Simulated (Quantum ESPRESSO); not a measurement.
**CoRh2O4: spin-resolved density of states**

Where do the states of the two spins of CoRh2O4 lie?

Program: Quantum ESPRESSO 7.5. Level of theory: PBE with U = 3.5 eV on Co d and U = 2 eV on Rh d (ortho-atomic projectors); plane waves with GBRV 1.5 PBE potentials, no spin-orbit coupling. Results are calculated unless marked as measured.

## Step 1: The structure

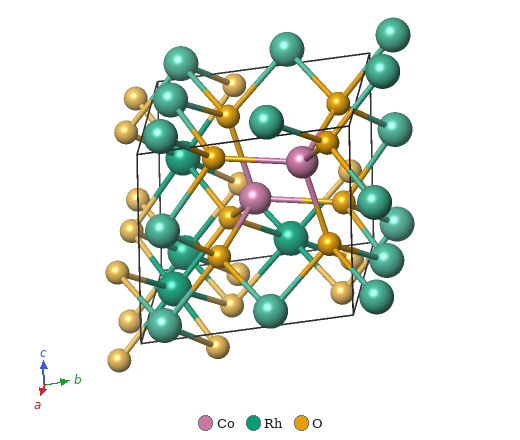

The starting structure, seen slightly off an axis (cobalt pink, rhodium teal, oxygen orange). Some periodic images of atoms are drawn too.

The cell comes from Materials Project 2023-11-01, a database of computed structures, and need not be the stable phase.

## Step 2: The magnetic state

This state came out lowest in a comparison of starts that is told elsewhere.

The input, pw.in:

```
&CONTROL
  calculation = 'scf'
  prefix = 'pwscf'
  outdir = './tmp'
  pseudo_dir = './pseudo'
  disk_io = 'low'
/
&SYSTEM
  ibrav = 0
  celldm(1) = 8
  nat = 14
  ntyp = 4
  ecutwfc = 40
  ecutrho = 280
  nbnd = 96
  occupations = 'smearing'
  smearing = 'fd'
  degauss = 0.00146997
  nspin = 2
  starting_magnetization(1) = 0.1765
  starting_magnetization(2) = -0.1765
  starting_magnetization(3) = 0.0667
  starting_magnetization(4) = 0
/
&ELECTRONS
  conv_thr = 2.8d-08
  electron_maxstep = 150
  mixing_beta = 0.3
/
ATOMIC_SPECIES
Co1    58.9332 co_pbe_v1.2.uspp.F.UPF
Co2    58.9332 co_pbe_v1.2.uspp.F.UPF
Rh    102.9055 rh_pbe_v1.4.uspp.F.UPF
O      15.9990 o_pbe_v1.2.uspp.F.UPF
CELL_PARAMETERS alat
   0.0000000000000    1.0043401049302    1.0043401049302
   1.0043401049302    0.0000000000000    1.0043401049302
   1.0043401049302    1.0043401049302    0.0000000000000
ATOMIC_POSITIONS crystal
Co1     0.5000000000    0.5000000000    0.5000000000
Co2     0.7500000000    0.7500000000    0.7500000000
Rh      0.1250000000    0.1250000000    0.6250000000
Rh      0.1250000000    0.1250000000    0.1250000000
Rh      0.1250000000    0.6250000000    0.1250000000
Rh      0.6250000000    0.1250000000    0.1250000000
O       0.8838629600    0.3484111100    0.8838629600
O       0.8838629600    0.8838629600    0.8838629600
O       0.8838629600    0.8838629600    0.3484111100
O       0.3661370400    0.3661370300    0.9015889000
O       0.3661370300    0.9015889000    0.3661370400
O       0.3484111100    0.8838629600    0.8838629600
O       0.3661370400    0.3661370300    0.3661370400
O       0.9015889000    0.3661370400    0.3661370300
K_POINTS automatic
6 6 6 0 0 0
HUBBARD {ortho-atomic}
U Co1-3d 3.5000
U Co2-3d 3.5000
U Rh-4d 2.0000
```

Started as:

```bash
$ OMP_NUM_THREADS=1 mpirun -n 4 pw.x -nk 4 -in pw.in > pw.out
```

The program printed:

```text
Program PWSCF v.7.5 starts

     Message from routine setup:
     using ibrav=0 with symmetry is DISCOURAGED, use correct ibrav instead

     K-points division:     npool     =       4
     Subspace diagonalization in iterative solution of the eigenvalue problem:

     bravais-lattice index     =            0
     lattice parameter (alat)  =       8.0000  a.u.
     unit-cell volume          =    1037.3908 (a.u.)^3
     number of atoms/cell      =           14
     number of atomic types    =            4
     number of electrons       =       142.00
     number of Kohn-Sham states=           96
     kinetic-energy cutoff     =      40.0000  Ry
     charge density cutoff     =     280.0000  Ry
     scf convergence threshold =      2.8E-08
     mixing beta               =       0.3000
     number of iterations used =            8  plain     mixing
     Exchange-correlation= SLA  PW   PBE  PBE
                           (   1   4   3   4   0   0   0)
     Hubbard projectors: ortho-atomic
     Hubbard parameters of DFT+U (Dudarev formulation) in eV:
     U(Co1-3d) =  3.5000
     U(Co2-3d) =  3.5000
     U(Rh-4d) =  2.0000

     Internal variables: lda_plus_u =T, lda_plus_u_kind = 0

     Internal variables: orbital_resolved =F, hub_pot_fix =F, apply_U = F

     celldm(1)=   8.000000  celldm(2)=   0.000000  celldm(3)=   0.000000
     celldm(4)=   0.000000  celldm(5)=   0.000000  celldm(6)=   0.000000

     crystal axes: (cart. coord. in units of alat)
               a(1) = (   0.000000   1.004340   1.004340 )
               a(2) = (   1.004340   0.000000   1.004340 )
               a(3) = (   1.004340   1.004340   0.000000 )

     reciprocal axes: (cart. coord. in units 2 pi/alat)
               b(1) = ( -0.497839  0.497839  0.497839 )
               b(2) = (  0.497839 -0.497839  0.497839 )
               b(3) = (  0.497839  0.497839 -0.497839 )

     PseudoPot. # 1 for Co read from file:
     co_pbe_v1.2.uspp.F.UPF
     Pseudo is Ultrasoft + core correction, Zval = 17.0

     PseudoPot. # 2 for Co read from file:
     co_pbe_v1.2.uspp.F.UPF
     Pseudo is Ultrasoft + core correction, Zval = 17.0

     PseudoPot. # 3 for Rh read from file:
     rh_pbe_v1.4.uspp.F.UPF
     Pseudo is Ultrasoft + core correction, Zval = 15.0

     PseudoPot. # 4 for O  read from file:
     o_pbe_v1.2.uspp.F.UPF
     Pseudo is Ultrasoft + core correction, Zval =  6.0

     atomic species   valence    mass     pseudopotential
     Co1              17.00    58.93320     Co( 1.00)
     Co2              17.00    58.93320     Co( 1.00)
     Rh               15.00   102.90550     Rh( 1.00)
     O                 6.00    15.99900     O ( 1.00)

     Starting magnetic structure
     atomic species   magnetization
     Co1             0.176
     Co2            -0.176
     Rh              0.067
     O               0.000

     24 Sym. Ops. (no inversion) found

   Cartesian axes

     site n.     atom                  positions (alat units)
         1        Co1    tau(   1) = (   1.0043401   1.0043401   1.0043401  )
         2        Co2    tau(   2) = (   1.5065102   1.5065102   1.5065102  )
         3        Rh     tau(   3) = (   0.7532551   0.7532551   0.2510850  )
         4        Rh     tau(   4) = (   0.2510850   0.2510850   0.2510850  )
         5        Rh     tau(   5) = (   0.7532551   0.2510850   0.7532551  )
         6        Rh     tau(   6) = (   0.2510850   0.7532551   0.7532551  )
         7        O      tau(   7) = (   1.2376223   1.7753980   1.2376223  )
         8        O      tau(   8) = (   1.7753980   1.7753980   1.7753980  )
         9        O      tau(   9) = (   1.2376223   1.2376223   1.7753980  )
        10        O      tau(  10) = (   1.2732280   1.2732280   0.7354522  )
        11        O      tau(  11) = (   1.2732280   0.7354522   1.2732280  )
        12        O      tau(  12) = (   1.7753980   1.2376223   1.2376223  )
        13        O      tau(  13) = (   0.7354522   0.7354522   0.7354522  )
        14        O      tau(  14) = (   0.7354522   1.2732280   1.2732280  )

     number of k points=    16  Fermi-Dirac smearing, width (Ry)=  0.0015
                       cart. coord. in units 2pi/alat
        k(    1) = (   0.0000000   0.0000000   0.0000000), wk =   0.0046296
        k(    2) = (   0.0829732   0.0829732  -0.0829732), wk =   0.0370370
        k(    3) = (   0.1659464   0.1659464  -0.1659464), wk =   0.0370370
        k(    4) = (  -0.2489197  -0.2489197   0.2489197), wk =   0.0185185
        k(    5) = (   0.1659464   0.0000000  -0.0000000), wk =   0.0277778
        [... 11 further k-points ...]

     Dense  grid:    81931 G-vectors     FFT dimensions: (  64,  64,  64)

     Smooth grid:    35557 G-vectors     FFT dimensions: (  45,  45,  45)

     Check: negative core charge=   -0.000013
     Generating pointlists ...
     new r_m :   0.1921 (alat units)  1.5369 (a.u.) for type    1
     new r_m :   0.1921 (alat units)  1.5369 (a.u.) for type    2
     new r_m :   0.2001 (alat units)  1.6006 (a.u.) for type    3
     new r_m :   0.1921 (alat units)  1.5369 (a.u.) for type    4

     Initial potential from superposition of free atoms

     starting charge     137.9996, renormalised to     142.0000

[...]
Number of occupied Hubbard levels =   44.0000

     Atomic wfc used for Hubbard projectors are orthogonalized

     Starting wfcs are  106 randomized atomic wfcs

     Self-consistent Calculation

     iteration #  1     ecut=    40.00 Ry     beta= 0.30
     Davidson diagonalization with overlap
     ethr =  1.00E-02,  avg # of iterations =  3.1

     =================== HUBBARD OCCUPATIONS ===================
     ------------------------ ATOM    1 ------------------------
     Tr[ns(  1)] (up, down, total) =   4.74332  0.38321  5.12653
     Atomic magnetic moment for atom   1 =   4.36012
     [... lines left out ...]
     ------------------------ ATOM    2 ------------------------
     Tr[ns(  2)] (up, down, total) =   0.51663  4.73630  5.25293
     Atomic magnetic moment for atom   2 =  -4.21967
     [... lines left out ...]
     ------------------------ ATOM    3 ------------------------
     Tr[ns(  3)] (up, down, total) =   3.91013  3.34897  7.25910
     Atomic magnetic moment for atom   3 =   0.56115
     [... lines left out ...]
     ------------------------ ATOM    4 ------------------------
     Tr[ns(  4)] (up, down, total) =   3.91013  3.34897  7.25910
     Atomic magnetic moment for atom   4 =   0.56115
     [... lines left out ...]
     ------------------------ ATOM    5 ------------------------
     Tr[ns(  5)] (up, down, total) =   3.91013  3.34897  7.25910
     Atomic magnetic moment for atom   5 =   0.56115
     [... lines left out ...]
     ------------------------ ATOM    6 ------------------------
     Tr[ns(  6)] (up, down, total) =   3.91013  3.34897  7.25910
     Atomic magnetic moment for atom   6 =   0.56115
     [... lines left out ...]
     Number of occupied Hubbard levels =   39.4159

     negative rho (up, down):  1.170E-01 1.097E-01

     total energy              =   -1535.13072301 Ry
     estimated scf accuracy    <      13.15017544 Ry

     total magnetization       =     2.56 Bohr mag/cell
     absolute magnetization    =    11.46 Bohr mag/cell

     iteration #  2     ecut=    40.00 Ry     beta= 0.30
     Davidson diagonalization with overlap
     ethr =  9.26E-03,  avg # of iterations =  2.0

     negative rho (up, down):  1.174E-01 1.131E-01

     total energy              =   -1536.73012149 Ry
     estimated scf accuracy    <      30.60464948 Ry

     total magnetization       =     4.55 Bohr mag/cell
     absolute magnetization    =     4.93 Bohr mag/cell

     [... further iterations left out ...]

     iteration # 16     ecut=    40.00 Ry     beta= 0.30
     Davidson diagonalization with overlap
     ethr =  1.63E-10,  avg # of iterations =  2.0

     negative rho (up, down):  1.166E-01 1.166E-01

     total energy              =   -1539.26722507 Ry
     estimated scf accuracy    <       0.00000004 Ry

     total magnetization       =     0.00 Bohr mag/cell
     absolute magnetization    =     5.78 Bohr mag/cell

     iteration # 17     ecut=    40.00 Ry     beta= 0.30
     Davidson diagonalization with overlap
     ethr =  3.01E-11,  avg # of iterations =  2.0

     negative rho (up, down):  1.166E-01 1.166E-01

     Magnetic moment per site  (integrated on atomic sphere of radius R)
     atom   1 (R=0.192)  charge= 14.2465  magn=  2.4440
     atom   2 (R=0.192)  charge= 14.2465  magn= -2.4440
     atom   3 (R=0.200)  charge= 10.9802  magn=  0.0000
     atom   4 (R=0.200)  charge= 10.9802  magn=  0.0000
     atom   5 (R=0.200)  charge= 10.9802  magn=  0.0000
     atom   6 (R=0.200)  charge= 10.9802  magn=  0.0000
     atom   7 (R=0.192)  charge=  5.4247  magn= -0.0301
     atom   8 (R=0.192)  charge=  5.4247  magn= -0.0301
     atom   9 (R=0.192)  charge=  5.4247  magn= -0.0301
     atom  10 (R=0.192)  charge=  5.4247  magn=  0.0301
     atom  11 (R=0.192)  charge=  5.4247  magn=  0.0301
     atom  12 (R=0.192)  charge=  5.4247  magn= -0.0301
     atom  13 (R=0.192)  charge=  5.4247  magn=  0.0301
     atom  14 (R=0.192)  charge=  5.4247  magn=  0.0301

     End of self-consistent calculation

     =================== HUBBARD OCCUPATIONS ===================
     ------------------------ ATOM    1 ------------------------
     Tr[ns(  1)] (up, down, total) =   4.93795  2.31262  7.25057
     Atomic magnetic moment for atom   1 =   2.62533
     [... lines left out ...]
     ------------------------ ATOM    2 ------------------------
     Tr[ns(  2)] (up, down, total) =   2.31262  4.93795  7.25057
     Atomic magnetic moment for atom   2 =  -2.62532
     [... lines left out ...]
     ------------------------ ATOM    3 ------------------------
     Tr[ns(  3)] (up, down, total) =   3.76761  3.76759  7.53520
     Atomic magnetic moment for atom   3 =   0.00001
     [... lines left out ...]
     ------------------------ ATOM    4 ------------------------
     Tr[ns(  4)] (up, down, total) =   3.76761  3.76759  7.53520
     Atomic magnetic moment for atom   4 =   0.00001
     [... lines left out ...]
     ------------------------ ATOM    5 ------------------------
     Tr[ns(  5)] (up, down, total) =   3.76761  3.76759  7.53520
     Atomic magnetic moment for atom   5 =   0.00001
     [... lines left out ...]
     ------------------------ ATOM    6 ------------------------
     Tr[ns(  6)] (up, down, total) =   3.76761  3.76759  7.53520
     Atomic magnetic moment for atom   6 =   0.00001
     [... lines left out ...]
     Number of occupied Hubbard levels =   44.6419

     [... lines left out ...]
     the Fermi energy is    12.8040 ev

!    total energy              =   -1539.26722510 Ry
     estimated scf accuracy    <          5.8E-09 Ry
     smearing contrib. (-TS)   =      -0.00000000 Ry
     internal energy E=F+TS    =   -1539.26722510 Ry

     The total energy is F=E-TS. E is the sum of the following terms:
     one-electron contribution =    -661.57883850 Ry
     hartree contribution      =     423.82862835 Ry
     xc contribution           =    -243.57062369 Ry
     ewald contribution        =   -1058.35815051 Ry
     Hubbard energy            =       0.41175925 Ry

     total magnetization       =    -0.00 Bohr mag/cell
     absolute magnetization    =     5.78 Bohr mag/cell

     convergence has been achieved in  17 iterations

=------------------------------------------------------------------------------=
   JOB DONE.
=------------------------------------------------------------------------------=
```

Run time: 1.7 min. Hardware: 4 MPI ranks of Intel Xeon 6975P-C (Granite Rapids), shared host; peak memory 1.2 GiB.

Spin moment in the atom's sphere by atom:

| atom | spin moment in the atom's sphere (μB) |
| --- | --- |
| Co1 | 2.44 |
| Co2 | -2.44 |
| Rh3 | 0.00 |
| Rh4 | 0.00 |
| Rh5 | 0.00 |
| Rh6 | 0.00 |
| O7 | -0.03 |
| O8 | -0.03 |
| O9 | -0.03 |
| O10 | 0.03 |
| O11 | 0.03 |
| O12 | -0.03 |
| O13 | 0.03 |
| O14 | 0.03 |

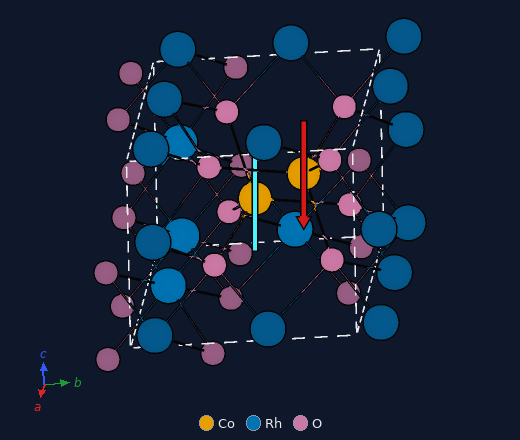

Spin moment in the atom's sphere as arrows, the longest 2.44 μB. Up and down stand for the sign. Arrows give size and sign along the axis of quantisation, drawn up and down the page. The two directions have two colours. Some periodic images of atoms are drawn too.

This step gave:

```
smearing term TS       : 1.66e-15 eV
magnetization          : 0 μB
absolute magnetization : 5.776 μB
final state            : antiferromagnetic
```

The typed signs were not kept.

(Continued in part 2 of 2.)

[Logs and program files are shortened in this print: banners, set-up blocks, solver, clock and traceback lines can be left out without a mark of their own.]

[Logs are printed without paths, hosts, clocks, repeated set-up lines and the standing remarks that a program may print on its own settings, such as how far it seeks lower states.]

[Hosts, paths, dates, database ids (printed as entryN), source tags and the programs' standing remarks are cut or masked in the printed files.]

[Where a cell is said to come from a database of computed structures, the database is the Materials Project.]
